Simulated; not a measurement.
# Bi2Se3 (Paraguanajuatite, R-3m): phonons up a ladder of methods, part 2 of 2

Which level is worth its cost for the vibrations of Bi2Se3 (Paraguanajuatite, R-3m)?

DFT PBEsol, scalar-relativistic, plane waves, PAW; PAW set soft_1 (the session's first sound run).

So far, highest optical mode at the zone centre (no LO-TO term) (cm⁻¹): step 4 (phonons at this level, k-mesh 9×9×9, occupations Gaussian, PBEsol, PAW; PAW set soft_1) 176; step 6 (phonons at this level, k-mesh 9×9×9, occupations Gaussian (run 2), LDA, PAW; PAW set soft_1) 178; step 8 (phonons at this level, k-mesh 9×9×9, occupations fixed, PBE, PAW; PAW set soft_1) 173.

In doubt: the program warns that the response may not be converged on this k-mesh (step 8), which bears on dielectric and field responses.

**10. Phonons at this level, k-mesh 9×9×9, occupations Gaussian (run 3)**

The input, input.yaml:

```yaml
crystal:
  lattice:
    - [2.072140668, 1.1963509724, 9.483437414]
    - [-2.072140668, 1.1963509724, 9.483437414]
    - [0.0, -2.3927019449, 9.483437414]
  atoms:
    - { symbol: Bi, position: [0.4008723689, 0.4008723689, 0.4008723689] }
    - { symbol: Bi, position: [0.5991276311, 0.5991276311, 0.5991276311] }
    - { symbol: Se, position: [0.0, 0.0, 0.0] }
    - { symbol: Se, position: [0.2105392603, 0.2105392603, 0.2105392603] }
    - { symbol: Se, position: [0.7894607397, 0.7894607397, 0.7894607397] }
kpoints:
  mp_grid: { grid: [9, 9, 9] }
hamiltonian:
  xc: pbe
  dispersion: d3bj
  pseudopotentials: { kind: paw, paw: { folder: soft_1 } }
scf:
  occupations: { method: gaussian, width: 0.01 }
output:
  eigenvalues: true
phonons:
  method: dfpt
```

On the command line:

```sh
$ dft run input.yaml --threads 16 --pin off --max-ram 61440MiB --backend cuda --events-out ev --progress --plain --runs-dir out --max-vram 78GiB
```

It took 8.3 s on 1 × NVIDIA GB200 with 16 threads of Arm Neoverse V2, shared host; peak memory 4.1 GiB; 36 s of CPU time.

The highest optical mode at the zone centre (no LO-TO term) is 178.3 cm⁻¹, +2.4 cm⁻¹ against the base run, at a volume +0.2 % from the base. Acoustic zeros apart, the lowest mode solved is real, 42.8 cm⁻¹.

**11. Relaxation at the next level, cutoff 500 eV, k-mesh 9×9×9**

The meta-GGA r2SCAN uses the kinetic energy density and often gives cells nearer experiment than a GGA. The cell is relaxed at this level first, starting from the base cell; the level goes from PBEsol, PAW; PAW set soft_1 to r2SCAN, PAW; PAW set soft_1, with a cutoff of 500 eV.

This step: DFT r2SCAN, scalar-relativistic, plane waves, PAW; PAW set soft_1.

The input, input.yaml:

```yaml
crystal:
  lattice:
    - [2.0656121383, 1.1925817241, 9.5232507917]
    - [-2.0656121383, 1.1925817241, 9.5232507917]
    - [0.0, -2.3851634482, 9.5232507917]
  atoms:
    - { symbol: Bi, position: [0.4003283619, 0.4003283619, 0.4003283619] }
    - { symbol: Bi, position: [0.5996716381, 0.5996716381, 0.5996716381] }
    - { symbol: Se, position: [0.0, 0.0, 0.0] }
    - { symbol: Se, position: [0.2114901037, 0.2114901037, 0.2114901037] }
    - { symbol: Se, position: [0.7885098963, 0.7885098963, 0.7885098963] }
kpoints:
  mp_grid: { grid: [9, 9, 9] }
hamiltonian:
  xc: r2scan
  pseudopotentials: { kind: paw, paw: { folder: soft_1 } }
scf:
  occupations: { method: gaussian, width: 0.01 }
output:
  forces: true
  stress: true
  eigenvalues: true
relax:
  adjacent_minimum: "off"
  f_tol: 0.001
  max_steps: 60
  cell: { stress_tol: 0.01 }
```

Elapsed: 10 s, on 1 × NVIDIA GB200 with 16 threads; peak memory 1.1 GiB; 32 s of CPU time.

Step by step:

```tsv
step	energy less that of the first step (eV)	largest force component (eV/Å)	pressure (GPa)	volume (Å³)
1	0.0000	0.1510	1.77	140.76
2	-0.0345	0.1802	-0.96	150.71
3	-0.0570	0.0472	0.19	149.42
4	-0.0589	0.1645	-0.38	150.76
5	-0.0625	0.0293	-0.01	150.38
6	-0.0629	0.0062	0.00	150.74
7	-0.0629	0.0025	0.01	151.07
8	-0.0628	0.0203	-0.09	151.31
9	-0.0629	0.0001	0.00	151.12
10	-0.0636	0.0003	0.00	151.12
```

The log counts 1 steps on a newly chosen plane-wave basis, not all of them marked here; energy and pressure can jump at such steps. Relaxation step 8 was tried and not accepted.

Forces are held to the 12 operations that the run works with; a distortion that breaks them can't arise in this run.

```tsv
conventional cell, symmetrised	before	after	change
a (Å)	4.131	4.165	+0.8 %
b (Å)	4.131	4.165	+0.8 %
c (Å)	28.570	30.182	+5.6 %
volume (Å³/atom)	28.15	30.22	+7.4 %
```

The atoms that moved most (Å, as changes of fractional coordinates times the final cell):

```tsv
atom	dx	dy	dz	length
Se5	0.000	0.000	-0.188	0.188
Se4	0.000	0.000	0.188	0.188
Bi1	0.000	0.000	-0.079	0.079
Bi2	0.000	0.000	0.079	0.079
```

The volume is 30.22 Å³/atom, +7.4 % against the base level.

**12. Phonons at this level, k-mesh 9×9×9, occupations fixed (run 2)**

The input, input.yaml:

```yaml
crystal:
  lattice:
    - [2.0823725236, 1.202258337, 10.0606987868]
    - [-2.0823725236, 1.202258337, 10.0606987868]
    - [0.0, -2.4045166741, 10.0606987868]
  atoms:
    - { symbol: Bi, position: [0.3977079947, 0.3977079947, 0.3977079947] }
    - { symbol: Bi, position: [0.6022920053, 0.6022920053, 0.6022920053] }
    - { symbol: Se, position: [0.0, 0.0, 0.0] }
    - { symbol: Se, position: [0.2177264193, 0.2177264193, 0.2177264193] }
    - { symbol: Se, position: [0.7822735807, 0.7822735807, 0.7822735807] }
kpoints:
  mp_grid: { grid: [9, 9, 9] }
hamiltonian:
  xc: r2scan
  pseudopotentials: { kind: paw, paw: { folder: soft_1 } }
scf:
  occupations: { method: fixed }
output:
  eigenvalues: true
phonons:
  method: dfpt
  dielectric: true
  rigid_motions: translations
```

Wall time 3.4 min (1 × NVIDIA GB200 with 16 threads); peak memory 23 GiB.

The run was cut off at the time limit after its SCF cycle had converged; no result of it is taken.

**13. Relaxation at the next level, cutoff 420 eV, k-mesh 6×6×6**

A screened hybrid mixes in a quarter of short-range exact exchange, which tends to open gaps and stiffen bonds; exact exchange is dear, so it runs on a coarser k mesh. The cell is relaxed at this level first, starting from the base cell; the level goes from PBEsol, PAW; PAW set soft_1 to HSE06, PAW; PAW set soft_1, with a 6×6×6 k mesh.

This step: DFT HSE06, scalar-relativistic, plane waves, PAW; PAW set soft_1.

The input, input.yaml:

```yaml
crystal:
  lattice:
    - [2.0656121383, 1.1925817241, 9.5232507917]
    - [-2.0656121383, 1.1925817241, 9.5232507917]
    - [0.0, -2.3851634482, 9.5232507917]
  atoms:
    - { symbol: Bi, position: [0.4003283619, 0.4003283619, 0.4003283619] }
    - { symbol: Bi, position: [0.5996716381, 0.5996716381, 0.5996716381] }
    - { symbol: Se, position: [0.0, 0.0, 0.0] }
    - { symbol: Se, position: [0.2114901037, 0.2114901037, 0.2114901037] }
    - { symbol: Se, position: [0.7885098963, 0.7885098963, 0.7885098963] }
kpoints:
  mp_grid: { grid: [6, 6, 6] }
hamiltonian:
  xc: hse06
  pseudopotentials: { kind: paw, paw: { folder: soft_1 } }
scf:
  occupations: { method: gaussian, width: 0.01 }
output:
  forces: true
  stress: true
  eigenvalues: true
relax:
  adjacent_minimum: "off"
  f_tol: 0.001
  max_steps: 60
  cell: { stress_tol: 0.01 }
```

The job ended after 2.6 min (1 × NVIDIA GB200 with 16 threads; peak memory 7.3 GiB).

The volume is 31.02 Å³/atom, +10.2 % against the base level.

**14. Phonons at this level, k-mesh 6×6×6, occupations fixed**

Phonons at this level's own cell. They come from finite displacements.

The input, input.yaml:

```yaml
crystal:
  lattice:
    - [2.0726095524, 1.196621683, 10.4235621477]
    - [-2.0726095524, 1.196621683, 10.4235621477]
    - [0.0, -2.393243366, 10.4235621477]
  atoms:
    - { symbol: Bi, position: [0.3952153108, 0.3952153108, 0.3952153108] }
    - { symbol: Bi, position: [0.6047846892, 0.6047846892, 0.6047846892] }
    - { symbol: Se, position: [0.0, 0.0, 0.0] }
    - { symbol: Se, position: [0.2221690759, 0.2221690759, 0.2221690759] }
    - { symbol: Se, position: [0.7778309241, 0.7778309241, 0.7778309241] }
kpoints:
  mp_grid: { grid: [6, 6, 6] }
hamiltonian:
  xc: hse06
  pseudopotentials: { kind: paw, paw: { folder: soft_1 } }
scf:
  occupations: { method: fixed }
output:
  eigenvalues: true
phonons:
  method: fd
  supercell: [1, 1, 1]
```

Run time: 61 s. Hardware: 1 × NVIDIA GB200 with 16 threads; peak memory 6.8 GiB.

Without the LO-TO term. Patterns of degenerate modes are one choice out of their space. Modes at Γ, with each element's share of the kinetic energy:

```tsv
mode	frequency (cm⁻¹)	symmetry	Bi %	Se %
1	0.0	acoustic	64	36
2	0.0	acoustic	64	36
3	0.0	acoustic	64	36
4	38.2	Eg	83	17
5	38.2	Eg	83	17
6	68.4	A1g	67	33
7	72.3	Eu	33	67
8	72.3	Eu	33	67
9	132.0	Eg	17	83
10	132.0	Eg	17	83
11	137.3	Eu	3	97
12	137.3	Eu	3	97
13	156.0	A2u	4	96
14	174.8	A2u	33	67
15	185.8	A1g	33	67
```

The highest optical mode at the zone centre (no LO-TO term) is 185.8 cm⁻¹, +9.9 cm⁻¹ against the base run, at a volume +10.2 % from the base. Acoustic zeros apart, the lowest mode solved is real, 38.2 cm⁻¹.

**15. Relaxation at the next level, cutoff 420 eV, k-mesh 9×9×9 (run 4)**

PBE is the common GGA; it tends to give cells a little large. Spin-orbit coupling is switched on, since it can soften modes where heavy elements set the states near the gap or the Fermi level. The cell is relaxed at this level first, starting from the base cell; the level goes from PBEsol, PAW; PAW set soft_1 to PBE+SOC, PAW; PAW set soft_1. More than one thing changes, so a shift can't be laid on one alone.

This step: DFT PBE, spin-orbit coupling, plane waves, PAW; PAW set soft_1.

The input, input.yaml:

```yaml
crystal:
  lattice:
    - [2.0656121383, 1.1925817241, 9.5232507917]
    - [-2.0656121383, 1.1925817241, 9.5232507917]
    - [0.0, -2.3851634482, 9.5232507917]
  atoms:
    - { symbol: Bi, position: [0.4003283619, 0.4003283619, 0.4003283619] }
    - { symbol: Bi, position: [0.5996716381, 0.5996716381, 0.5996716381] }
    - { symbol: Se, position: [0.0, 0.0, 0.0] }
    - { symbol: Se, position: [0.2114901037, 0.2114901037, 0.2114901037] }
    - { symbol: Se, position: [0.7885098963, 0.7885098963, 0.7885098963] }
kpoints:
  mp_grid: { grid: [9, 9, 9] }
hamiltonian:
  xc: pbe
  pseudopotentials: { kind: paw_fr, paw: { folder: soft_1 } }
scf:
  occupations: { method: gaussian, width: 0.01 }
output:
  forces: true
  stress: true
  eigenvalues: true
magnetization:
  noncollinear: true
  spin_orbit: true
relax:
  adjacent_minimum: "off"
  f_tol: 0.001
  max_steps: 60
  cell: { stress_tol: 0.01 }
```

Run time: 24 s. Hardware: 1 × NVIDIA GB200 with 16 threads; peak memory 1.3 GiB; 4 min of CPU time.

The volume is 30.73 Å³/atom, +9.2 % against the base level.

**16. Phonons at this level, k-mesh 9×9×9, occupations Gaussian (run 4)**

input.yaml, the sections that differ from step 15:

```yaml
crystal:
  lattice:
    - [2.1025370317, 1.2139003212, 10.0342781159]
    - [-2.1025370317, 1.2139003212, 10.0342781159]
    - [0.0, -2.4278006425, 10.0342781159]
  atoms:
    - { symbol: Bi, position: [0.3981117903, 0.3981117903, 0.3981117903] }
    - { symbol: Bi, position: [0.6018882097, 0.6018882097, 0.6018882097] }
    - { symbol: Se, position: [0.0, 0.0, 0.0] }
    - { symbol: Se, position: [0.2161760893, 0.2161760893, 0.2161760893] }
    - { symbol: Se, position: [0.7838239107, 0.7838239107, 0.7838239107] }
output:
  eigenvalues: true
phonons:
  method: dfpt
# kpoints, hamiltonian, scf, magnetization: as in step 15
# relax: removed
```

Elapsed: 32 s, on 1 × NVIDIA GB200 with 16 threads; peak memory 6.7 GiB; 3.3 min of CPU time.

Without the LO-TO term. Patterns of degenerate modes are one choice out of their space. The modes at Γ (shares of kinetic energy by element, %):

```tsv
mode	frequency (cm⁻¹)	symmetry	Bi %	Se %
1	0.0	acoustic	64	36
2	0.0	acoustic	64	36
3	0.0	acoustic	64	36
4	35.3	Eg	84	16
5	35.3	Eg	84	16
6	61.8	Eu	34	66
7	61.8	Eu	34	66
8	63.2	A1g	66	34
9	120.1	Eg	16	84
10	120.1	Eg	16	84
11	123.6	Eu	2	98
12	123.6	Eu	2	98
13	136.8	A2u	11	89
14	154.6	A2u	26	74
15	166.6	A1g	34	66
```

The highest optical mode at the zone centre (no LO-TO term) is 166.6 cm⁻¹, -9.3 cm⁻¹ against the base run, at a volume +9.2 % from the base. Acoustic zeros apart, the lowest mode solved is real, 35.3 cm⁻¹.

**17. The series together**

Times are for 1 × NVIDIA GB200 with 16 threads of Arm Neoverse V2, shared host. Results by setting:

```tsv
no.	level	highest optical mode at the zone centre (no LO-TO term) (cm⁻¹)	volume per atom (Å³)	lowest optical zone-centre mode (cm⁻¹)	time	memory (GiB)
1	PBEsol, PAW; PAW set soft_1	175.9	28.15	41.76	8.2 s	4.0
2	LDA, PAW; PAW set soft_1	178	27.15	43.8	8.3 s	3.9
3	PBE, PAW; PAW set soft_1	173.1	31.83	37.25	43 s	7.1
4	PBE+D3(BJ), PAW; PAW set soft_1	178.3	28.21	42.83	8.3 s	4.1
5	HSE06, PAW; PAW set soft_1	185.8	31.02	38.19	61 s	6.8
6	PBE+SOC, PAW; PAW set soft_1	166.6	30.73	35.26	32 s	6.7
```

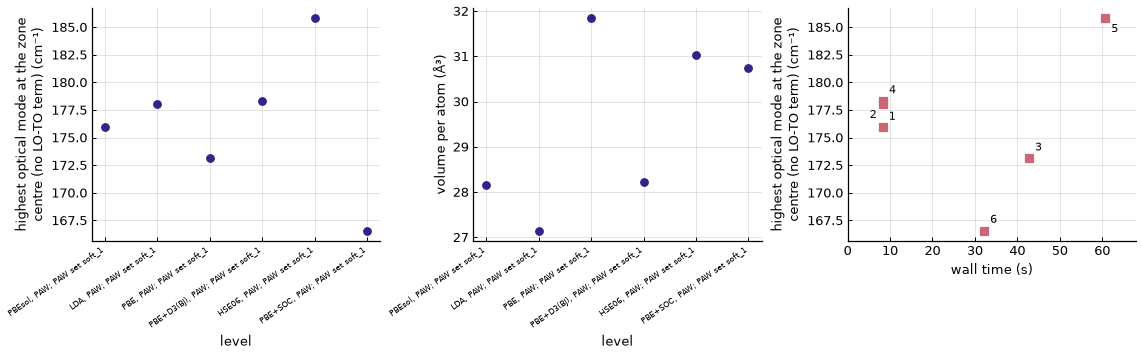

The series as plots; the last panel sets the first result against cost, with the runs numbered as in the table.

**18. The ladder**

All rungs together, with their cost.

Cost is the CPU time of the rung's last relaxation and its phonon run, which differ in method or in what they compute, so the costs are not like for like, without the time of the graphics card. Ladder, by row:

```tsv
level	volume (Å³/atom)	gap on mesh (eV)	highest optical mode at Γ (cm⁻¹)	lowest solved mode, acoustic zeros apart (cm⁻¹)	highest frequency (cm⁻¹)	zero-point energy (eV/cell)	mean ε∞	core-minutes
PBEsol, PAW; PAW set soft_1	28.15	0.118	175.9	41.8	–	–	–	0.9
LDA, PAW; PAW set soft_1	27.15	0.026	178	43.8	–	–	–	0.9
PBE, PAW; PAW set soft_1	31.84	0.714	173.1	37.2	–	–	14.33	6.9
PBE+D3(BJ), PAW; PAW set soft_1	28.21	0.165	178.3	42.8	–	–	–	0.9
HSE06, PAW; PAW set soft_1	31.02	1.232	185.8	38.2	–	–	–	25.1
PBE+SOC, PAW; PAW set soft_1	30.73	0.059	166.6	35.3	–	–	–	7.3
```

**19. Outcome**

- highest optical mode at the zone centre (no LO-TO term), PBEsol, PAW; PAW set soft_1: 176 cm⁻¹
- highest optical mode at the zone centre (no LO-TO term), LDA, PAW; PAW set soft_1: 178 cm⁻¹
- highest optical mode at the zone centre (no LO-TO term), PBE, PAW; PAW set soft_1: 173 cm⁻¹
- highest optical mode at the zone centre (no LO-TO term), PBE+D3(BJ), PAW; PAW set soft_1: 178 cm⁻¹
- highest optical mode at the zone centre (no LO-TO term), HSE06, PAW; PAW set soft_1: 186 cm⁻¹
- highest optical mode at the zone centre (no LO-TO term), PBE+SOC, PAW; PAW set soft_1: 167 cm⁻¹

In words: Across the rungs the highest optical mode at the zone centre (no LO-TO term) spans 167 cm⁻¹ (PBE+SOC, PAW; PAW set soft_1) to 186 cm⁻¹ (HSE06, PAW; PAW set soft_1), a spread of 10.9 % of the base value, while the cell spans 27.15 (LDA, PAW; PAW set soft_1) to 31.83 Å³/atom (PBE, PAW; PAW set soft_1). The lowest optical mode at Γ spans 35 cm⁻¹ (PBE+SOC, PAW; PAW set soft_1) to 44 cm⁻¹ (LDA, PAW; PAW set soft_1). The gap on the mesh is under 0.05 eV for LDA, PAW; PAW set soft_1 and larger for the other rungs. Each level has its own relaxed cell, and hybrids run on coarser k meshes. With no gap, or one that is small against the smearing, the frequencies hang on the k mesh and the smearing, most of all near Kohn anomalies. The program warns that the k mesh may not settle the response. A semilocal functional can close a gap that the real compound would have, so the metallic treatment may be an artefact of the level. The PAW files were made for PBE and serve the other functionals too. A phonon run warned that its eigensolver left some bands unconverged in a pass. In the phonons the program treats the change of the C6 weights of the dispersion term with coordination only in part. These are harmonic frequencies at zero temperature: anharmonic shifts, linewidths and thermal expansion are left out.

Comparison with the measured values:

```
                               quantity  measured  HSE06, PAW; PAW set soft_1  PBE+SOC, PAW; PAW set soft_1
               Raman mode, Eg(1) (cm⁻¹)      37.2                 38 (+2.7 %)                   35 (-5.2 %)
              Raman mode, A1g(1) (cm⁻¹)     72.03                 68 (-5.1 %)                  63 (-12.3 %)
               Raman mode, Eg(2) (cm⁻¹)    131.75                132 (+0.2 %)                  120 (-8.9 %)
              Raman mode, A1g(2) (cm⁻¹)     174.5                186 (+6.5 %)                  167 (-4.5 %)
infrared mode, Eu(1) bulk phonon (cm⁻¹)        61                72 (+18.6 %)                   62 (+1.2 %)
infrared mode, Eu(2) bulk phonon (cm⁻¹)       133                137 (+3.3 %)                  124 (-7.1 %)
```

Measured values from arxiv:2002.03609 (2020) and arxiv:1611.05926 (2016).

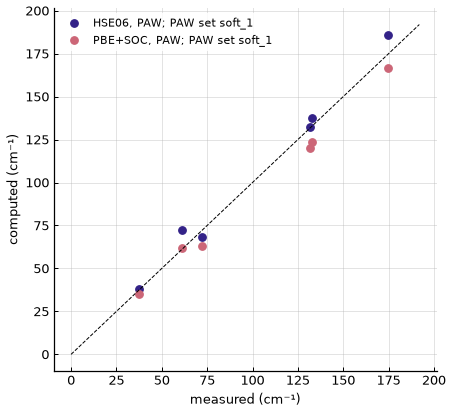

Computed against measured frequencies; the dashed line marks agreement.

How well it matches: Measured modes were matched to the nearest mode of that symmetry; at PBE+SOC, PAW; PAW set soft_1, 6 of them have a partner, and the computed frequencies miss them by 6.5 % on average (mean signed -6.1 %), which is fair agreement. The grades are ours: good and fair within 3 and 7 % for the Raman mode and 3 and 7 % for the infrared mode. Zero-point motion and thermal expansion are not in the computed Raman mode and infrared mode. Limits of convergence are named above.

[Logs are printed without paths, hosts, clocks, repeated set-up lines and the standing remarks that a program may print on its own settings, such as how far it seeks lower states.]

[Hosts, paths, dates, database ids (printed as entryN), source tags and the programs' standing remarks are cut or masked in the printed files.]
